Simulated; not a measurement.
# Optical absorption of MoSe₂ by PBEsol, LDA and PBE

MoSe₂ (space group P6₃/mmc, No. 194), a = 3.288 Å and c = 12.900 Å. The same cell was run with PBEsol, LDA and PBE on 9 × 9 × 2 k-points, for independent particles. The plot shows ε₂ for a field across the optic axis.

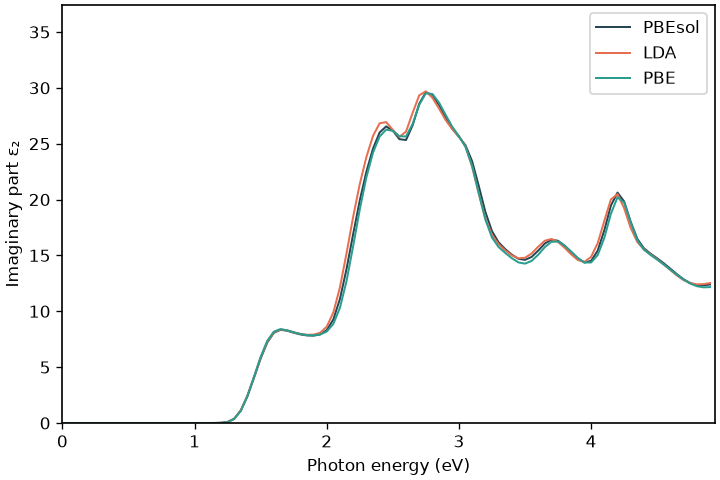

| functional | smallest vertical gap (eV) | ε∞, field across the optic axis |
| --- | --- | --- |
| PBEsol | 1.38 | 17.43 |
| LDA | 1.37 | 17.57 |
| PBE | 1.38 | 17.28 |

The vertical gaps agree to within 0.01 eV. Small bumps can be left over from the k-mesh. Local fields are left out. With PBEsol the smallest gap of all, 0.90 eV on the mesh, is indirect; the weak absorption that sets in there needs phonons and is missing here. All of these functionals as a rule give too small a gap.

Unless a measurement is named, the values are calculated.

Measured cost of the runs behind these results (SCF and optical response, MoSe2, 6 atoms, k-mesh 8×8×2, cutoff 420 eV, dense mesh 9×9×2), all on 4 threads of Arm Neoverse V2, shared host:

| level | wall time |
| --- | --- |
| PBE | 96 s |
| LDA | 96 s |
| PBEsol | 97 s |
